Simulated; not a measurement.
# SrMn₂As₂: crystal structure

SrMn₂As₂ in the trigonal space group P3̄m1, a = 3.941 Å and c = 7.251 Å. This is the relaxed structure, by PBEsol.

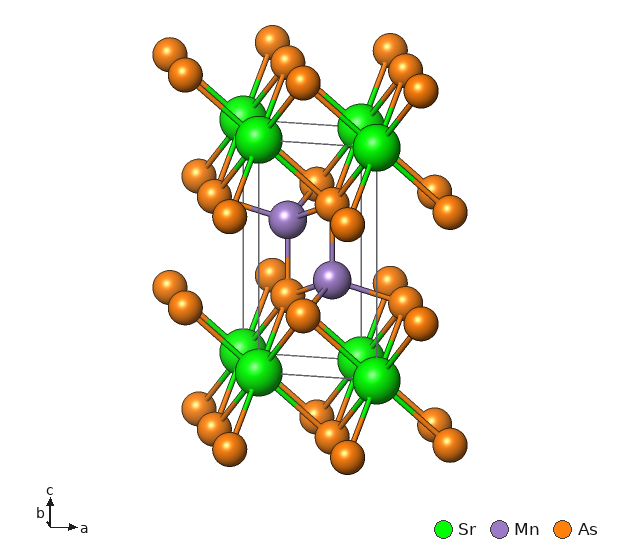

The frame is the conventional cell. Atoms beyond the cell are drawn where they complete the neighbours of those inside.

**How many As atoms surround each Sr, and how far away?** Six As, 3.07 Å away.

**By how many As atoms is Mn surrounded, and in which shape?** Four As, at the corners of a tetrahedron, 2.36–2.40 Å away.

The run (cell relaxation, PBEsol, spin-polarised, SrMn2As2, 5 atoms, k-mesh 9×9×4, cutoff 420 eV) took 56 s on 4 threads of Arm Neoverse V2, shared host.
